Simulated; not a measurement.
# LiWO2: properties of a relaxed candidate, part 3 of 3

The task, for LiWO2: see whether it has a gap, which orbitals make up the states near it and how charge is shared, tighten the relaxation, compute its phonons and repeat the electronic structure at other levels of theory.

DFT PBE, scalar-relativistic, plane waves, PAW.

## (7) The same geometry with r2SCAN

File input.yaml:

```yaml
crystal:
  lattice:
    - [2.7696569237, 0.0, 0.0]
    - [-1.3848284619, 2.3985932557, 0.0]
    - [0.0, 0.0, 5.5851360424]
  atoms:
    - { symbol: Li, position: [0.0, 0.0, 0.5] }
    - { symbol: W, position: [0.0, 0.0, 0.0] }
    - { symbol: O, position: [0.3333333333, 0.6666666667, 0.2579262259] }
    - { symbol: O, position: [0.6666666667, 0.3333333333, 0.7420737741] }
basis:
  ecutwfc: 500
kpoints:
  mp_grid: { grid: [21, 21, 8] }
  band_path:
    path:
      - [[0.0, 0.0, 0.0], [0.5, 0.0, 0.0], [0.33333333, 0.33333333, 0.0], [0.0, 0.0, 0.0], [0.0, 0.0, 0.5], [0.5, 0.0, 0.5], [0.33333333, 0.33333333, 0.5], [0.0, 0.0, 0.5]]
      - [[0.5, 0.0, 0.5], [0.5, 0.0, 0.0]]
      - [[0.33333333, 0.33333333, 0.5], [0.33333333, 0.33333333, 0.0]]
    npoints: 14
hamiltonian:
  xc: r2scan
scf:
  occupations: { method: gaussian, width: 0.1 }
  n_extra_bands: 10
output:
  forces: true
  stress: true
  eigenvalues: true
  populations: true
  dos: { projected: true, de: 0.02, nscf_kmesh: { grid: [26, 26, 10] } }
  bader: true
  write_density: true
  write_potential: true
  elf: true
  volumetric_format: npy
```

Started as:

```console
$ dft run input.yaml --threads 1 --pin off --max-ram 2048MiB --backend cpu --events-out ev --progress --plain --runs-dir out
```

Log:

```text
Warning: RAYON_NUM_THREADS=1 ignored (pool sized by the plan → 1); use --threads N
scf.n_extra_bands = 10 over 15 filled bands (N_el = 29.0): the run solves 25 bands
Engine: dft, aarch64-unknown-linux-gnu
Pseudopotentials: kind: paw
Pseudopotential: Li, paw, valence charge 3, recommended cutoff 500 eV (meta_gga), Li.paw
Pseudopotential: W, paw, valence charge 14, recommended cutoff 500 eV (meta_gga), W.paw
Pseudopotential: O, paw, valence charge 6, recommended cutoff 500 eV (meta_gga), O.paw
Functional definition: r2SCAN
  parameter k0 = 0.174
  parameter k1 = 0.065
  parameter a1 = 4.9479
  exchange = r2scan_x(k0 = k0, k1 = k1, a1 = a1)
  correlation = r2scan_c
Crystal: 4 atoms, lattice volume = 37.104 Å³
Basis set: ecut = 500 eV, 933 PW (Γ), exchange–correlation on 96×96×180 points (64 copies of the dense FFT grid, shifted against one another)
Bands: 25, of which v1, the nominal top of the filled ones, is band 15 counted from 1 (14 counted from 0)
Symmetry: 12 space group operations
Space group: P-3m1 (ITA 164), of the structure as read, at distance tolerance 3.3e-5 Å
k-points: 351 of 3528
Non-local potential: Li, projectors of the file, l = 0: 3, l = 1: 2, l = 2: 1
Non-local potential: W, projectors of the file, l = 0: 3, l = 1: 2, l = 2: 2, l = 3: 1
Non-local potential: O, projectors of the file, l = 0: 2, l = 1: 2, l = 2: 1
PAW form: soft (Blöchl's): semilocal exchange-correlation on the pseudo side does not see the compensation charge
PAW frozen core: W, regenerated for the run's functional (the file was generated under x = pbe(κ = 0.804, μ = 0.2195149727645171), c = pbe(β = 0.06672455060314922))
PAW frozen core: O, regenerated for the run's functional (the file was generated under x = pbe(κ = 0.804, μ = 0.2195149727645171), c = pbe(β = 0.06672455060314922))
PAW one-centre angular grid: Li, 302 points (default); XC on 327 of its mesh's 2665 points in the sphere
PAW one-centre angular grid: W, 590 points (default); XC on 160 Gauss nodes
PAW one-centre angular grid: O, 302 points (default); XC on 160 Gauss nodes
Initial density: superposition of atomic densities (neutral atoms: chi_scale 0, normalization atom), corrected by the library's trained network
Initial wavefunctions: pseudopotential atomic-orbital guess
Functional: x = r2scan, c = r2scan; τ floored in thin density (d = 2e-4 eV/Å³)
SCF iter   1: F=—  HF=-11741.768553 eV  |F-HF|=—  |Δ(HF+E_count)|=         —  Δρ=1.68e-2  dr2=1.63e-1  dr2_τ=1.98e-1  ethr=1.77e-3  ⟨swp⟩=5.5  Hψ=44064  notcnv=0  defer=259
preconditioner: auto → none  [metal: Δε(μ)=0.019 eV  Ē_g=18.184 eV  σ=0.100 eV  W_gap=0.10  n_scr=4 (ndim 8)  ℏωp=26.6 eV  f_vac=0.000  D(μ)=0.81/eV (n_scr^D=2)  sad-step TF]
SCF iter   2: F=—  HF=-11741.866221 eV  |F-HF|=—  |Δ(HF+E_count)|=   9.77e-2  Δρ=8.90e-3  dr2=4.39e-2  dr2_τ=2.82e-3  ethr=5.62e-4  ⟨swp⟩=2.9  Hψ=16501  notcnv=0  defer=1853
SCF iter   3: F=—  HF=-11741.860151 eV  |F-HF|=—  |Δ(HF+E_count)|=   6.07e-3  Δρ=2.55e-3  dr2=7.07e-3  dr2_τ=2.81e-4  ethr=1.51e-4  ⟨swp⟩=2.0  Hψ=11138  notcnv=0  defer=1853
SCF iter   4: F=—  HF=-11741.858826 eV  |F-HF|=—  |Δ(HF+E_count)|=   1.33e-3  Δρ=1.23e-3  dr2=1.24e-3  dr2_τ=1.29e-4  ethr=2.44e-5  ⟨swp⟩=1.9  Hψ=10858  notcnv=0  defer=1836
SCF iter   5: F=—  HF=-11741.858629 eV  |F-HF|=—  |Δ(HF+E_count)|=   1.97e-4  Δρ=3.66e-4  dr2=7.76e-5  dr2_τ=6.24e-6  ethr=4.28e-6  ⟨swp⟩=1.2  Hψ=8624  notcnv=0  defer=1834
SCF iter   6: F=—  HF=-11741.858632 eV  |F-HF|=—  |Δ(HF+E_count)|=   3.17e-6  Δρ=1.26e-4  dr2=9.84e-6  dr2_τ=1.29e-7  ethr=2.68e-7  ⟨swp⟩=2.1  Hψ=9117  notcnv=0  defer=1834
SCF iter   7: F=—  HF=-11741.858632 eV  |F-HF|=—  |Δ(HF+E_count)|=   7.02e-8  Δρ=2.18e-5  dr2=2.94e-7  dr2_τ=5.13e-9  ethr=3.39e-8  ⟨swp⟩=2.3  Hψ=8469  notcnv=0  defer=1834
SCF iter   8: F=-11741.858632 eV  HF=-11741.858632 eV  |F-HF|=6.46e-10  |Δ(HF+E_count)|=   1.19e-8  Δρ=2.35e-6  dr2=2.18e-9  dr2_τ=8.75e-11  ethr=3.45e-10  ⟨swp⟩=14.4  Hψ=61561  notcnv=0
SCF 1 converged in 8 iterations: F = -11741.858632 eV  dr2 = 2.18e-9
NSCF: frozen V_eff on 129 k-points
NSCF: frozen V_eff on 644 k-points
SCF converged after 8 iterations
Free energy (F): -11741.858632 eV
Harris-Foulkes:  -11741.858632 eV  (|F-HF|=6.46e-10)
Internal energy: -11741.854396 eV  (E = F + TS)
E sigma→0 (E₀):  -11741.856514 eV
Entropy (-TS):   -0.004237 eV (-1.059 meV/atom)
Fermi energy:    14.416575 eV
--- Per-component energies (eV) ---
  E_band       = -237.850912
  E_kinetic    = 829.460119
  E_local      = -1725.675709  (includes V_loc(G=0)·N_el)
  E_nonlocal   = 63.192336
  E_hartree    = 639.152451
  E_xc         = -407.646431
  E_vxc        = -487.967221  (∫ρ·V_xc dr)
  E_paw        = -8934.971638  (= ΣΔE_a)
  E_vpaw       = -223.095948  (= ΣTr[D̂ρ^β])
  E_aug_tail   = 0.001760  (compensation charges beyond the density's cutoff)
  E_vtau       = 27.928273  (kinetic-family band-sum trace: ∫τ·v_τ [+ j·A + Jᵃ·Aᵃ] dr)
  E_ewald      = -2204.715453
  E_core_change = -0.651831  (= ΣΔE_core)
  E_smearing   = -0.004237  (= −TS)
  E_closure    = 0.000000  (closes the sum)
  Σ components = -11741.858632   (vs F -11741.858632, Δ=0.00e0)
--- Forces (eV/Å), atoms counted from 1 ---
  atom   1  Li    -0.00000000     0.00000000     0.00000000
  atom   2  W      0.00000000     0.00000000     0.00000000
  atom   3  O     -0.00000000     0.00000000    -0.20401524
  atom   4  O      0.00000000    -0.00000000     0.20401524
  max |Σ_I F_I| component: 1.85e-17 eV/Å
--- Stress (GPa, compression-positive) ---
       -6.477827       0.000000       0.000000
        0.000000      -6.477827       0.000000
       -0.000000       0.000000      -5.474069
  P = ⅓ Tr σ = -6.1432 GPa (-61.432 kbar)
--- Band table (eV; the first three rows and the last of 351) ---
  k-point 0: bands = ["-62.6792", "-32.7365", "-26.4787", "-25.6643", "-25.6643", "-7.6852", "-6.5197", "4.9760", "9.0412", "9.0412", "9.5719", "11.0511", "11.0511", "11.8613", "14.0556", "14.0556", "17.8013", "17.8993", "17.8993", "21.7337", "24.8936", "28.0068", "30.9706", "30.9706", "34.0664"]
  k-point 1: bands = ["-62.6792", "-32.7366", "-26.4785", "-25.6643", "-25.6643", "-7.6708", "-6.5400", "5.0401", "9.0448", "9.0448", "9.3528", "11.0436", "11.0436", "12.0338", "14.0546", "14.0546", "17.8402", "17.9095", "17.9095", "21.7418", "24.8485", "28.0726", "31.0784", "31.0784", "33.5869"]
  k-point 2: bands = ["-62.6792", "-32.7368", "-26.4779", "-25.6643", "-25.6643", "-7.6341", "-6.5911", "5.2091", "8.8909", "9.0535", "9.0535", "11.0254", "11.0254", "12.3653", "14.0521", "14.0521", "17.9340", "17.9340", "17.9503", "21.7306", "24.7722", "28.2401", "31.3876", "31.3876", "32.6773"]
  k-point 350: bands = ["-62.5486", "-32.6917", "-26.5731", "-26.5731", "-26.1803", "-6.1926", "-6.1926", "7.0766", "7.0766", "7.1732", "8.0462", "8.0462", "8.8807", "14.1205", "14.1205", "16.6179", "19.1900", "19.1900", "24.1868", "24.1868", "25.9218", "28.3686", "28.5917", "28.5917", "29.1192"]
--- Löwdin populations: 4 sites ---
  site symbol       q [e]
     0     Li      2.2746
     1      W     12.9524
     2      O      6.8071
     3      O      6.8071
  spilling = 0.005476 (of n_electrons = 29.000000)
--- Bader charges: 4 sites ---
  site symbol  charge [e]  shift [e]
     0     Li      0.9004     0.0008
     1      W      1.6934     0.0019
     2      O     -1.2969     0.0006
     3      O     -1.2969     0.0006
  estimated error of the sums over rays = 2.3e-4 e
```

Wall time 2 min (1 thread of Arm Neoverse V1, shared host); peak memory 0.78 GiB.

Per atom:

```
atom  Löwdin electrons  Bader charge (e)  Bader volume (Å³)
 Li1              2.27             +0.90                2.9
  W2             12.95             +1.69               11.1
  O3              6.81             -1.30               11.6
  O4              6.81             -1.30               11.6
```

The Löwdin counts miss 0.16 of the 29 electrons, which the atomic orbitals do not span, so they are no charges.

bands.tsv at the labelled points (eV, zero at the Fermi level; the bands nearest the Fermi level):

| point | band 12 | band 13 | band 14 | band 15 | band 16 | band 17 | band 18 | band 19 |
| --- | --- | --- | --- | --- | --- | --- | --- | --- |
| Γ | -3.37 | -3.37 | -2.56 | -0.36 | -0.36 | 3.38 | 3.48 | 3.48 |
| M | -5.66 | -4.25 | -3.38 | 3.43 | 3.72 | 4.48 | 4.93 | 6.33 |
| K | -6.09 | -5.56 | 0.08 | 0.08 | 2.19 | 3.93 | 3.93 | 10.64 |
| Γ | -3.37 | -3.37 | -2.56 | -0.36 | -0.36 | 3.38 | 3.48 | 3.48 |
| A | -3.42 | -3.42 | -1.70 | -0.37 | -0.37 | 3.55 | 3.55 | 3.74 |
| L | -4.83 | -4.02 | -3.83 | 3.31 | 3.64 | 4.11 | 4.79 | 6.62 |
| H | -6.37 | -5.54 | -0.30 | -0.30 | 2.20 | 4.77 | 4.77 | 9.77 |
| A | -3.42 | -3.42 | -1.70 | -0.37 | -0.37 | 3.55 | 3.55 | 3.74 |
| L | -4.83 | -4.02 | -3.83 | 3.31 | 3.64 | 4.11 | 4.79 | 6.62 |
| M | -5.66 | -4.25 | -3.38 | 3.43 | 3.72 | 4.48 | 4.93 | 6.33 |
| H | -6.37 | -5.54 | -0.30 | -0.30 | 2.20 | 4.77 | 4.77 | 9.77 |
| K | -6.09 | -5.56 | 0.08 | 0.08 | 2.19 | 3.93 | 3.93 | 10.64 |

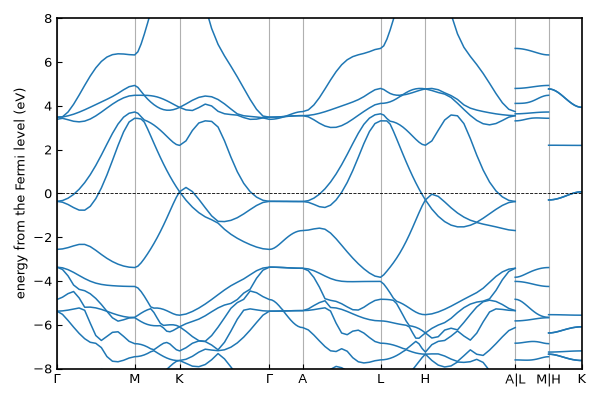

Bands along the path. Deeper bands lie below the window drawn.

Counts of states by energy window (eV from the Fermi level), total and by projection:

```
from  to  total  W 5d  O 2p
  -8  -7   2.38  0.58  1.59
  -7  -6   2.76  0.50  2.08
  -6  -5   3.24  0.54  2.59
  -5  -4   1.97  0.20  1.71
  -4  -3   0.61  0.19  0.40
  -3  -2   0.91  0.55  0.32
  -2  -1   0.83  0.52  0.28
  -1   0   0.96  0.69  0.23
   0   1   0.74  0.58  0.12
   1   2   0.55  0.45  0.07
   2   3   0.70  0.58  0.08
   3   4   2.80  2.01  0.50
   4   5   2.43  1.56  0.55
   5   6   0.31  0.04  0.06
```

A further 15 or so states lie below the table's range.

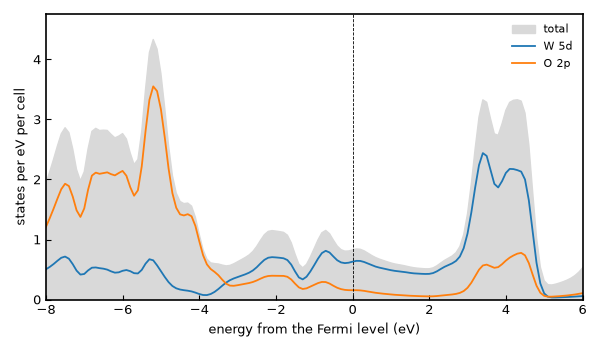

Total and projected density of states, smoothed over about 0.40 eV.

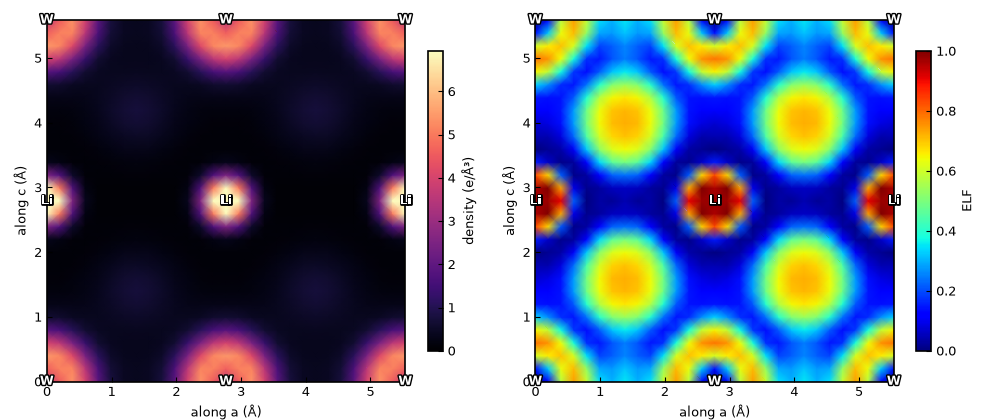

Density (left) and ELF (right) in a lattice plane of the grid's cell (edges 2.77 and 5.59 Å, at 0.000 of the third edge), which holds Li and W. Only atoms in the plane are labelled; the density scale stops at 6.93 e/Å³. Both are smooth fields of the valence electrons: close to the nuclei they are not physical.

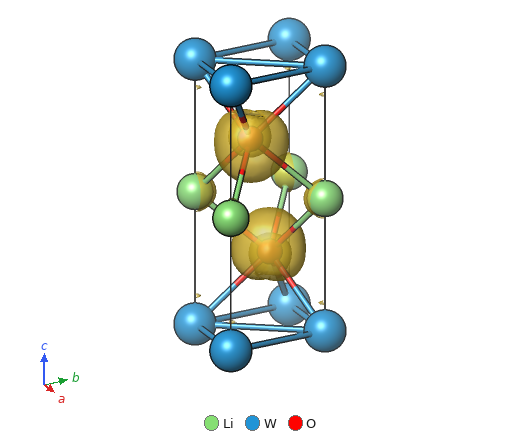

Surface of ELF = 0.77, drawn in one cell.

The highest ELF values outside the cores: 0.85 in the shell around O, 0.6 Å from O; 0.83 beside O, off the lines to its neighbours, 0.6 Å from O.

## (8) Comparison of the levels of theory

```
 level  gap (eV)  pressure (GPa)  CPU time  against the first
   PBE      0.00             0.0      75 s                × 1
r2SCAN      0.00            -6.1   2.1 min              × 1.6
```

All at the geometry relaxed with the first.

## (9) Results

What follows sums up all 3 parts.

| quantity | value |
| --- | --- |
| gap | none (metal) |
| states at the Fermi level | 0.89 per eV per cell |
| Bader charges | Li +0.89, W +1.62, O -1.25 e |
| gap (r2SCAN) | none (metal) |
| states at the Fermi level (r2SCAN) | 0.86 per eV per cell |
| Bader charges (r2SCAN) | Li +0.90, W +1.69, O -1.30 e |

**Reading.** It comes out metallic. Of the projected weight within 0.25 eV of the Fermi level, the largest part is W 5d (77 %). Charge transfer between the atoms is strong (Bader charges up to 1.6 e). All levels find a metal. At this fixed cell r2SCAN gives -6.1 GPa, so it would relax to a smaller volume. These runs have no spin-orbit coupling; with W it would split and shift bands. The final runs have no spin polarisation, so no magnetic state was tried and one may lie lower.
